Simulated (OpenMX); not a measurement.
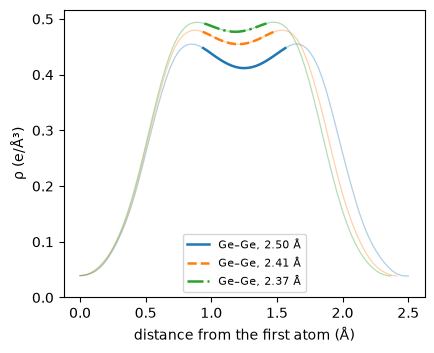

*Ge. Valence pseudo-density along straight lines between neighbouring atoms. Thin, pale parts lie inside the atomic spheres.*

Space group P-1; changed on purpose from its base cell (scf.energycutoff = 800.0; atoms moved at random by about 0.15 A); not relaxed (largest force 1.3 eV/Å); computed pressure about 2 GPa in this cell.

Theory: OpenMX, Kohn-Sham DFT of a periodic cell, LDA, OpenMX 2013 LDA set.

In a pseudopotential calculation such maps are meaningful between the atoms, not at the nuclei.

Compare the contacts.

Ge–Ge (2.50 Å): the density is about 0.41 e/Å³ at the midpoint.
Ge–Ge (2.41 Å): ρ at the midpoint is about 0.45 e/Å³.
Ge–Ge (2.37 Å): ρ at the midpoint is about 0.48 e/Å³.

Time and hardware: the OpenMX run behind this took 2.2 min (wall time) on one thread of Intel Xeon Platinum 8259CL (Skylake/Cascade Lake). Command: `openmx Ge.dat -nt 1 > Ge.std`. The host was shared with other jobs, which can slow a run.
